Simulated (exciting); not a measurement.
The Sn L₃ edge of atom 1 in SnS, space group Fm-3m, with 6 S at 2.90 Å (octahedral, site symmetry m-3m), was computed at 2 levels: exchange and screened direct term (singlet BSE) and independent particles. Common settings: exciting, all-electron LAPW+lo, LDA, 4×4×4 shifted k points, 19 conduction bands, |G+q| up to 3 bohr⁻¹ (2 in the exchange term), full RPA screening with nempty = 41, Lorentzian half width 1.38 eV.

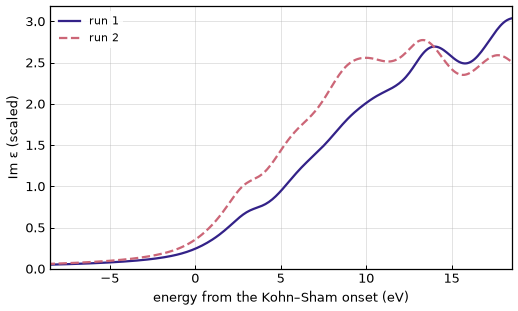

Energy from the Kohn–Sham onset, core level to the lowest empty state found on the meshes used; all runs on one relative scale.

Q: Which run is which, and why?

Run 1: independent particles; highest local maximum in the window at 14.0 eV. Run 2: exchange and screened direct term (singlet BSE); highest local maximum in the window at 13.3 eV. The attractive direct term pulls weight down: the curves pass 0.42 at 1.5 and 0.4 eV in the order of the runs. Fine structure above the first lines is partly noise of the 64-point mesh.

Wall times in the study that this comes from, which may hold more runs than are used here (exciting, LDA, LAPW, SnS, 2 atoms, k-mesh 4×4×4), on shared hosts:

| run | empty bands | hardware | runs | wall time |
| --- | --- | --- | --- | --- |
| SCF | – | 2 MPI ranks of Intel Xeon at 2.50GHz (Skylake/Cascade Lake) | 2 | 26 to 28 s each |
| core-level BSE | 19 | 2 MPI ranks of Intel Xeon at 2.50GHz (Skylake/Cascade Lake) | 1 | 34 min |
| independent-particle core spectrum, from stored matrix elements | 19 | 2 threads of Intel Xeon at 2.50GHz (Skylake/Cascade Lake) | 1 | 3 s |

Each time is that of one step. Some steps read the files of earlier runs, which need not all be listed here.

[Hosts, paths, dates, database ids (printed as entryN), source tags and the programs' standing remarks are cut or masked in the printed files.]
